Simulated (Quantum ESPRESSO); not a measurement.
## Au (Gold): vibrational entropy S against temperature, fitted and tested on a withheld row

The database entry behind the starting cell differs from later determinations by our own check (0.1 to 0.3 % short, probably kX units), so it need not match the best structure at ambient conditions.

System: Au (Gold), 1 Au in the cell, space group Fm-3m. Cell as run: a = 2.860, b = 2.860, c = 2.860 Å, angles 60.0, 60.0, 60.0°, 1 atoms. From the study “Au (Gold): phonons and their coupling to the electrons”.

Method: DFT LDA, scalar-relativistic, plane waves, GBRV ultrasoft pseudopotentials (Quantum ESPRESSO 7.5). Settings shared by all rows: cutoff 40 Ry, 16×16×16 k-mesh, Marzari-Vanderbilt occupations, smearing width 0.02 Ry, 4×4×4 q-mesh, acoustic sum rule “crystal”, DOS mesh 19×19×19. These are harmonic frequencies at zero temperature: anharmonic shifts and linewidths and thermal expansion are left out. Spin-orbit coupling is left out, which can matter for the heavy elements here.

Harmonic thermodynamic functions per atom, summed over the density of states scaled to three modes an atom; melting is ignored.

The table, with one value held back:

| temperature (K) | vibrational entropy S (J/mol-atom/K) |
| --- | --- |
| 0 | 0.00 |
| 50 | 8.94 |
| 100 | 21.52 |
| 200 | 37.33 |
| 300 | 47.15 |
| 400 | 54.22 |
| 500 | 59.74 |
| 600 | ? |
| 700 | 68.09 |
| 800 | 71.41 |
| 900 | 74.34 |
| 1000 | 76.96 |

Choose a law, fit it, and give the withheld vibrational entropy S (temperature = 600 K).

**Law.** At high temperature the harmonic entropy is S = 3R [ln(T/θ₀) + 1] + b/T², with kθ₀ the geometric mean of ħω, so S − 3R ln T is a straight line in 1/T² (3R = 24.943 J/(mol K), T in K). Only rows from 300 K up are used. In symbols, S − 3R ln T = c0 + c1 (10⁴/T²), with vibrational entropy S in J/mol-atom/K.

**Fit.** Least squares on 7 rows: the means are 0.0388556 for 10⁴/T² and -95.2777 for S − 3R ln T; the sums about the means are Sxx = 0.00819644 and Sxy = 0.0177144. So c1 = Sxy/Sxx = 2.1612 and c0 = -95.2777 − c1 × 0.0388556 = -95.3616.

| temperature (K) | 10⁴/T² | S − 3R ln T | computed | fit | computed − fit |
| --- | --- | --- | --- | --- | --- |
| 300 | 0.11111 | -95.1217 | 47.15 | 47.150 | 0.000 |
| 400 | 0.0625 | -95.2275 | 54.22 | 54.221 | -0.001 |
| 500 | 0.04 | -95.2735 | 59.74 | 59.738 | 0.002 |
| 700 | 0.020408 | -95.3162 | 68.09 | 68.089 | 0.001 |
| 800 | 0.015625 | -95.3269 | 71.41 | 71.409 | 0.001 |
| 900 | 0.012346 | -95.3349 | 74.34 | 74.340 | 0.000 |
| 1000 | 0.01 | -95.3429 | 76.96 | 76.963 | -0.003 |

The intercept is 3R (1 − ln θ₀), so θ₀ = exp(1 − c0/3R) = 124 K, or 86.4 cm⁻¹.

**Prediction.** At temperature = 600 K, 10⁴/T² = 0.027778, the fit gives S − 3R ln T = -95.3016, so the law predicts 64.260 J/mol-atom/K. The computed value is 64.26 J/mol-atom/K, within one unit of its last digit of the prediction. The row lies between fitted rows, so this is an interpolation.

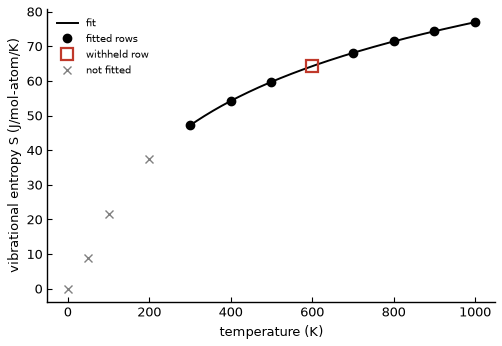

The rows, the fitted law and the withheld row.

Measured cost of this study's runs, whether or not they are used above (LDA, Au, 1 atom, k-mesh 16×16×16, cutoff 40 Ry, q-mesh 4×4×4), on shared hosts:

| program | run | hardware | wall time |
| --- | --- | --- | --- |
| Quantum ESPRESSO's ph.x | phonons by linear response | 4 MPI ranks of Arm Neoverse V1 | 22 min |
| Quantum ESPRESSO's matdyn.x | phonon density of states, Eliashberg function | 1 thread of Arm Neoverse V1 | 23 s |

Each time is that of one step. Some steps read the files of earlier runs, which need not all be listed here.

[Hosts, paths, dates, database ids (printed as entryN), source tags and the programs' standing remarks are cut or masked in the printed files.]
